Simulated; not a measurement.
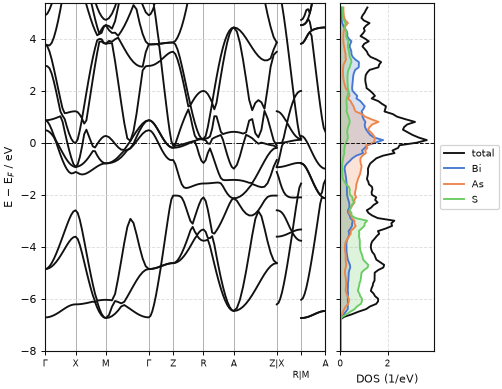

Band structure and density of states. Energies are counted from the Fermi level. The partial curves are projected on Löwdin-orthogonalised atomic shells.

**Which Bravais lattice do the labels of the path belong to?**

A primitive tetragonal lattice: the path Γ–X–M–Γ–Z–R–A–Z|X–R|M–A runs through the special points of its Brillouin zone.

System: BiAsS, space group P4/mmm (No. 123), 3 atoms in the cell; a = 4.02 Å, b = 4.02 Å, c = 5.01 Å, α = 90.00°, β = 90.00°, γ = 90.00°.

Method: DFT PBE, scalar-relativistic, plane waves, PAW, no spin polarisation, 12×12×10 k mesh, Gaussian smearing of 0.1 eV.

**Is there a gap at the Fermi level?**

A metal: 4 bands cross the Fermi level along this path.

**On which lines of the path do bands cross the Fermi level?**

Bands cross the Fermi level on every line of the path.

**Which states dominate at the Fermi level?**

By projected weight, the states within 0.3 eV of the Fermi level are Bi (45 %) and As (45 %).

The structure is an invented one, so it need not be a known or stable phase. Spin-orbit coupling is left out, which matters for Bi.

Timing: the PBE single point behind this (3 atoms in its input) needed 25 s of wall time on one thread of AMD EPYC 9R45 (Zen 5), with a peak memory of 0.68 GiB. The command was `dft run input.yaml --threads 1 --pin off --max-ram 2560MiB --backend cpu --events-out ev --progress --plain --runs-dir out`. The host was shared, and the program was a development build.
